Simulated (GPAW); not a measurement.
System: NiO₂, space group P-3m1 (No. 164).

The given structure:
```xyz
3
Lattice="2.7988 0.0000 0.0000 -1.3994 2.4238 0.0000 0.0000 0.0000 4.6183" Properties=species:S:1:pos:R:3 pbc="T T T"
Ni    0.0000    0.0000    2.3091
O     0.0000    1.6159    1.3576
O     1.3994    0.8079    3.2607
```

Computed with GPAW 26.7.0: PAW DFT in plane waves, on a grid or in atomic orbitals, collinear spins; energies at scaled volumes of the given cell, shape and fractions fixed, counted from the fit's minimum, third-order Birch-Murnaghan fit. Level: PBEsol, collinear spin.

```
         setting                                                value
          k mesh                                              11×11×6
     occupations                                          Fermi–Dirac
  smearing width                                              0.05 eV
      potentials  PAW data sets made by gpaw setup for the functional
     wave cutoff                                               800 eV
program settings                                             basis pw
```

Predict the energy and pressure against volume. The volume takes the values 9.82, 10.03, 10.23, 10.44, 10.65, 10.86, 11.07 Å³/atom.

A third-order Birch–Murnaghan fit gives V0 = 10.40 Å³/atom, B0 = 198 GPa and B′ = 4.4. The energy is 22.86 meV/atom at volume 9.82 Å³/atom and 23.48 meV/atom at 11.07 Å³/atom; the lowest computed point is at volume 10.44 Å³/atom (0.09 meV/atom). The pressure falls from 12.99 GPa at volume 9.82 Å³/atom to −10.86 GPa at 11.07 Å³/atom, and changes sign near 10.40 Å³/atom.

```
volume (Å³/atom)  energy (meV/atom)  pressure (GPa)
            9.82              22.86           12.99
           10.03               9.17            7.84
           10.23               1.78            3.23
           10.44               0.09           -0.90
           10.65               3.47           -4.59
           10.86              11.44           -7.90
           11.07              23.48          -10.86
```

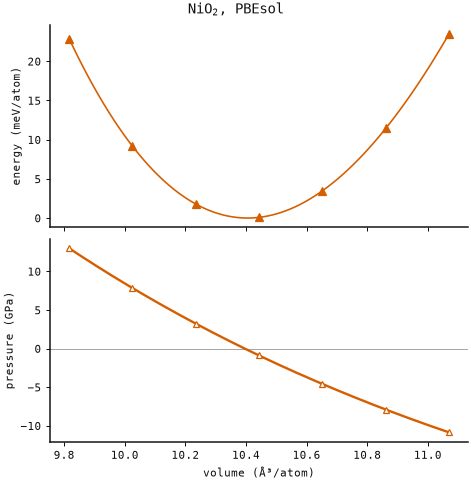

Limits of the calculation: nickel data set pressure off other codes; shape and atomic fractions are frozen while scaling, which makes layered, chain and framework solids too stiff.

Cost: the PBEsol equation of state behind this (3 atoms in its input) took 3.2 min of wall time on 4 MPI ranks of Arm Neoverse V2. The host was shared with other jobs, which can slow a run.
